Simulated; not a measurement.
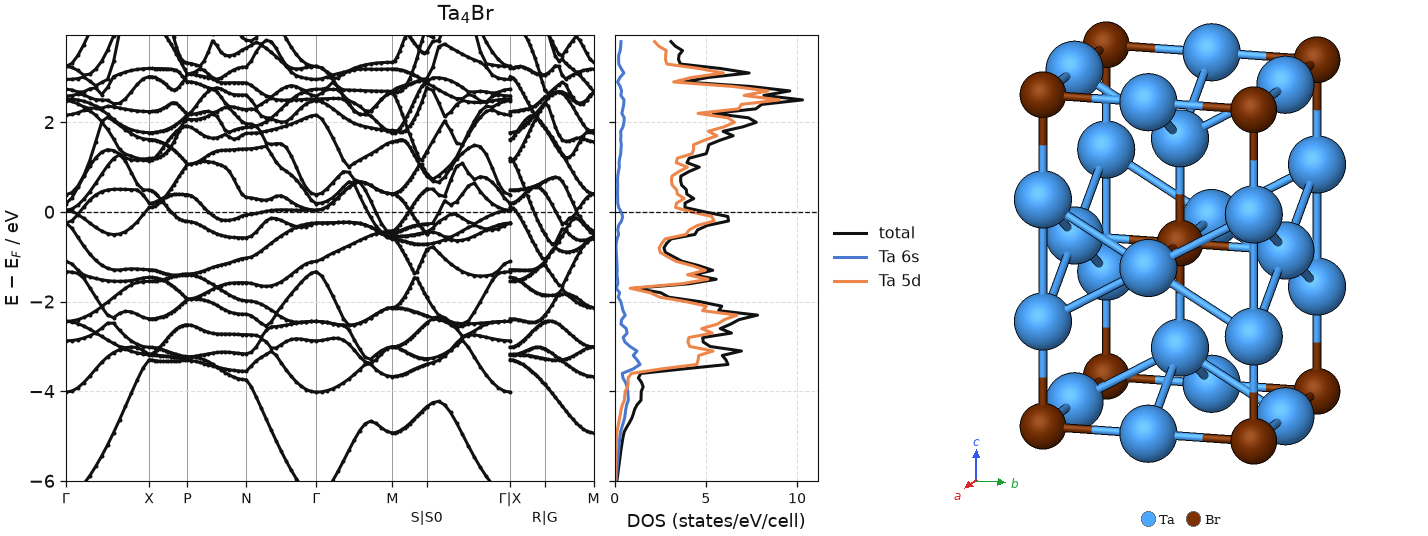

Band structure and density of states, beside the structure. Energies are counted from the Fermi level. The partial curves are projected on Löwdin-orthogonalised atomic shells.

Structure: Ta4Br, space group I4/mmm, 5 atoms in the cell.

Method: DFT PBE, scalar-relativistic, plane waves, PAW, no spin polarisation, 10×10×10 k mesh, Gaussian smearing of 0.1 eV.

### Metal, semiconductor or insulator?

A metal: 3 bands cross the Fermi level along this path.

The structure is an invented one, so it need not be a known or stable phase. Spin-orbit coupling is left out, which matters for Ta.

Time and hardware: the PBE single point behind this (5 atoms in its input) took 2 min of wall time on one thread of Arm Neoverse V2, with a peak memory of 0.67 GiB. The host was shared with other jobs. The program was a development build.
